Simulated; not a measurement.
Consider MgRh.

```xyz
2
Lattice="3.0471 0.0000 0.0000 0.0000 3.0471 0.0000 0.0000 0.0000 3.0471" Properties=species:S:1:pos:R:3 pbc="T T T"
Mg    2.9351    0.0000    2.9631
Rh    1.5500    1.5236    1.5434
```

Space group Pm; not relaxed (largest force 1.1 eV/Å); computed without spin polarisation.

Theory: DFT LDA, scalar-relativistic, plane waves, PAW.

> What will maps of the valence pseudo-density and electron localisation function show?

Mg–Rh (2.50 Å): the density is about 0.35 e/Å³ at the midpoint; the ELF is about 0.30 at the midpoint.
Mg–Rh (2.62 Å): ρ at the midpoint is about 0.28 e/Å³; the ELF is about 0.30 at the midpoint.
Mg–Rh (2.78 Å): the density is about 0.22 e/Å³ at the midpoint; the ELF is about 0.30 at the midpoint (no shared electron pair shows on this line).

> Does the calculation give a band gap?

It is metallic or semimetallic at this level of theory: no gap opens.

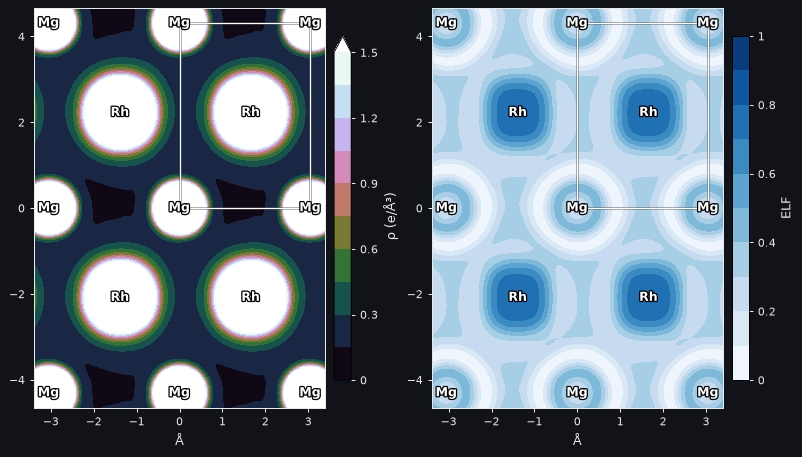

Computed valence pseudo-density and electron localisation function on the (011̄) plane of the conventional cell, in this order. 

Run time: the LDA single point behind this (2 atoms in its input) took 85 s of wall time on one thread of AMD EPYC 7R43 (Zen 3). Command: `dft run input.yaml --threads 1 --pin off --max-ram 2048MiB --backend cpu --events-out ev --progress --plain --runs-dir out`. The host was shared, so the time is rough. The program was a development build.
